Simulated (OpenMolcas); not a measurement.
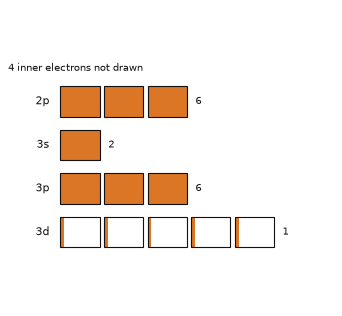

Fig. 1: The outer shells of the leading configuration of the lowest level: a box for each of the 2l + 1 orbitals, shaded by the share of the shell that is filled, with the electron count at the right.

Multiconfigurational calculation for Ti³⁺

Ti³⁺, among 6 point charges of −2.2 e at 1.66 Å, octahedron (Oh), whose field is part of the energies. Computed at this level: state-averaged CASSCF, active space 1 electron in the shell 3d, basis ANO-RCC-VDZP, DKH2 scalar Hamiltonian, spin-orbit coupling by RASSI with atomic mean-field integrals (OpenMolcas).

### Input file
```
&GATEWAY
Coord
1

Ti 0.0 0.0 0.0
Basis=ANO-RCC-VDZP
Group=XYZ
NoMove
AngMom=0.0 0.0 0.0
AMFI
XField
3 Angstrom 0
1.660000 0.000000 0.000000 -2.200000
0.000000 1.660000 0.000000 -2.200000
0.000000 0.000000 1.660000 -2.200000
&SEWARD
&RASSCF
FileOrb=start.orb
Symmetry=1
Spin=2
nActEl=1 0 0
Inactive=3 6
Ras2=5 0
CIRoot=5 5 1
SDav=5
CIMx=300
Iter=120 100
PrWF=0.3
OrbListing=Nothing
MaxOrb=0
SupSym
1
10 4 5 6 7 8 11 12 13 14 15
0
>>> COPY $Project.JobIph JOB001
&RASSI
NrOfJobIphs=1 5
1 2 3 4 5
IphNames
JOB001
EJob
SpinOrbit
DIPRint=1.0
SOCoupling=1000.0
Subsets=2
Property=9
'ANGMOM' 1 'ANGMOM' 2 'ANGMOM' 3 'MLTPL  1' 1 'MLTPL  1' 2 'MLTPL  1' 3
'AMFI' 1 'AMFI' 2 'AMFI' 3
SOProperty=3
'ANGMOM' 1 'ANGMOM' 2 'ANGMOM' 3
```

The file start.orb holds starting orbitals from an earlier step. A driver script formed the levels outside the program, from RASSI's spin-orbit matrix and the active-space energies, averaged over the components of each term or state.

Hardware: 1 CPU thread, shared host.

### Log (extracts)
```
--- SEWARD ---
Basis set label: TI.ANO-RCC...5S4P2D1F.

      Electronic valence basis set:
      ------------------
      Associated Effective Charge  22.000000 au
      Associated Actual Charge     22.000000 au
      Nuclear Model: Point charge

      Shell  nPrim  nBasis  Cartesian Spherical Contaminant
         s      21       5        X
         p      15       4        X
         d      10       2                 X
         f       6       1                 X
                  Relativistic Douglas-Kroll-Hess integrals:
                    - DKH order of Hamiltonian: 2
                    - DKH order of Properties : 0
                  Atomic mean-field integrals
--- RASSCF ---
Wave function specifications:
      -----------------------------

      Number of closed shell electrons          18
      Number of electrons in active shells       1
      Max number of holes in RAS1 space          0
      Max nr of electrons in RAS3 space          0
      Number of inactive orbitals                9
      Number of active orbitals                  5
      Number of secondary orbitals              20
      Spin quantum number                      0.5
      State symmetry                             1
Orbital specifications:
      -----------------------

      Symmetry species                           1   2
                                                ag  au
      Frozen orbitals                            0   0
      Inactive orbitals                          3   6
      Active orbitals                            5   0
      RAS1 orbitals                              0   0
      RAS2 orbitals                              5   0
      RAS3 orbitals                              0   0
      Secondary orbitals                         7  13
      Deleted orbitals                           0   0
      Number of basis functions                 15  19
      Number of CSFs                             5
      Number of root(s) required                 5
      Iter CI   SX   CI       RASSCF       Energy    max ROT     max BLB   max BLB  Level Ln srch  Step   QN
          iter iter root      energy       change     param      element    value   shift minimum  type update
 Nr of preliminary CI iterations:   1
        1   1    7    0  -863.66746231    0.00E+00  -2.31E-01*   4  10 2 -2.43E-01*  0.26   0.00    SX    NO
        2   1    7    0  -863.72524275   -5.78E-02*  6.27E-02    5  11 2  4.11E-02*  0.32   0.00    SX    NO
        3   1    6    0  -863.72768775   -2.45E-03* -1.03E-02    6   9 2  7.48E-03*  0.28   0.00    SX    NO
        4   1    5    0  -863.72780720   -1.19E-04*  4.03E-03    6   9 2  1.28E-03*  0.28   0.00    SX    NO
        5   1    5    0  -863.72781565   -8.45E-06*  1.52E-03    4   7 2  6.50E-04*  0.27   1.33    QN   YES
        6   1    4    0  -863.72781665   -1.00E-06*  1.58E-04    6  16 2 -3.42E-05   0.27   1.01    QN   YES
        7   1    4    0  -863.72781666   -1.19E-08*  4.12E-05    5  11 2 -1.89E-05   0.27   1.24    QN   YES
        8   1    3    0  -863.72781666   -6.63E-10   8.18E-07    6   9 2 -1.19E-06   0.27   1.01    QN   YES
      Convergence after  8 iterations
        9   1    3    0  -863.72781666   -2.39E-12   8.18E-07    6   9 2 -2.68E-07   0.27   1.01    QN   YES
      Natural orbitals and occupation numbers for root  1
      sym 1:   1.000000   0.000000   0.000000  -0.000000   0.000000
      Natural orbitals and occupation numbers for root  2
      sym 1:  -0.000000   0.000000   0.000000   1.000000   0.000000
      Natural orbitals and occupation numbers for root  3
      sym 1:   0.000000   1.000000   0.000000  -0.000000  -0.000000
::    RASSCF root number  1 Total energy:   -863.77070546
::    RASSCF root number  2 Total energy:   -863.77070546
::    RASSCF root number  3 Total energy:   -863.77070546
::    RASSCF root number  4 Total energy:   -863.66348347
::    RASSCF root number  5 Total energy:   -863.66348347
--- RASSI ---
SPIN-FREE ENERGIES:
  (Shifted by EMIN (a.u.) =       -863.7707054583)

 SF State       Relative EMIN(au)   Rel lowest level(eV)    D:o, cm**(-1)      L_eff

     1             0.0000000000        0.0000000000              0.0000         1.9
     2             0.0000000000        0.0000000000              0.0000         1.9
     3             0.0000000000        0.0000000000              0.0000         1.9
     4             0.1072219887        2.9176589475          23532.5064         1.9
     5             0.1072219887        2.9176589475          23532.5064         1.9
     Dipole printing threshold changed to   1.00000000E+00
Eigenvalues of complex Hamiltonian:
   -----------------------------------
  (Shifted by EMIN (a.u.) =       -863.7707054583)

 SO State       Relative EMIN(au)   Rel lowest level(eV)    D:o, cm**(-1)     J-value

     1            -0.0002374954        0.0000000000              0.0000         1.6
     2            -0.0002374954        0.0000000000              0.0000         1.5
     3            -0.0002374954        0.0000000000              0.0000         1.4
     4            -0.0002374954        0.0000000000              0.0000         1.2
     5             0.0004654257        0.0191274558            154.2733         1.9
     6             0.0004654257        0.0191274558            154.2733         1.9
     7             0.1072267712        2.9242516655          23585.6803         2.0
     8             0.1072267712        2.9242516655          23585.6803         2.0
     9             0.1072267712        2.9242516655          23585.6803         1.1
    10             0.1072267712        2.9242516655          23585.6803         1.1
Weights of the five most important spin-orbit-free states for each spin-orbit state.

 SO State  Total energy (au)           Spin-free states, spin, and weights
 -------------------------------------------------------------------------------------------------------
    1        -0.000237       3 0.5  0.6666    2 0.5  0.1667    1 0.5  0.1666    5 0.5  0.0000    4 0.5  0.0000
    2        -0.000237       2 0.5  0.5244    1 0.5  0.2557    3 0.5  0.2199    5 0.5  0.0000    4 0.5  0.0000
    3        -0.000237       3 0.5  0.4468    1 0.5  0.4108    2 0.5  0.1423    4 0.5  0.0000    5 0.5  0.0000
    4        -0.000237       1 0.5  0.5001    2 0.5  0.4999    4 0.5  0.0000    5 0.5  0.0000    3 0.5  0.0000
    5         0.000465       2 0.5  0.3333    3 0.5  0.3333    1 0.5  0.3333    5 0.5  0.0000    4 0.5  0.0000
    6         0.000465       2 0.5  0.3333    3 0.5  0.3333    1 0.5  0.3333    5 0.5  0.0000    4 0.5  0.0000
    7         0.107227       5 0.5  1.0000    2 0.5  0.0000    3 0.5  0.0000    1 0.5  0.0000    4 0.5  0.0000
    8         0.107227       5 0.5  1.0000    2 0.5  0.0000    3 0.5  0.0000    1 0.5  0.0000    4 0.5  0.0000
    9         0.107227       4 0.5  1.0000    1 0.5  0.0000    3 0.5  0.0000    2 0.5  0.0000    5 0.5  0.0000
   10         0.107227       4 0.5  1.0000    1 0.5  0.0000    3 0.5  0.0000    2 0.5  0.0000    5 0.5  0.0000
 -------------------------------------------------------------------------------------------------------
```

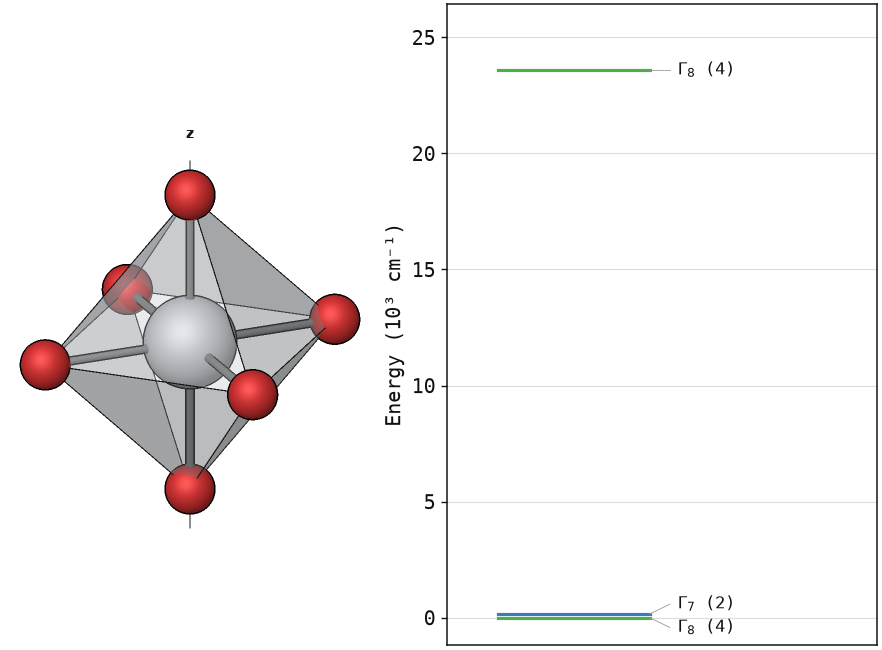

Fig. 2: Ti³⁺ (3d) among 6 point charges of −2.2 e at 1.66 Å, arranged as: octahedron (Oh), with its levels. Labels give the representation in O, Td, D4 or D3 as the site allows (double group for half-integer spin) where it could be assigned and, in brackets, the degeneracy; spin-free states, where drawn, share the zero of the spin-orbit levels. The ground level is Γ₈, 4-fold degenerate, 100 % from states of spin multiplicity 2. The next level lies at 154 cm⁻¹ (Γ₇).

### Key numbers

```tsv
quantity	value
outcome	converged
energy of the lowest spin-free term	−863.77071 hartree
energy of the lowest spin-orbit level	−863.77094 hartree
largest spread among components of a term	0.0 cm⁻¹
wall time	1.5 s
```

### Notes

To bear in mind: point charges lack covalency, field too small at true ligand charges.
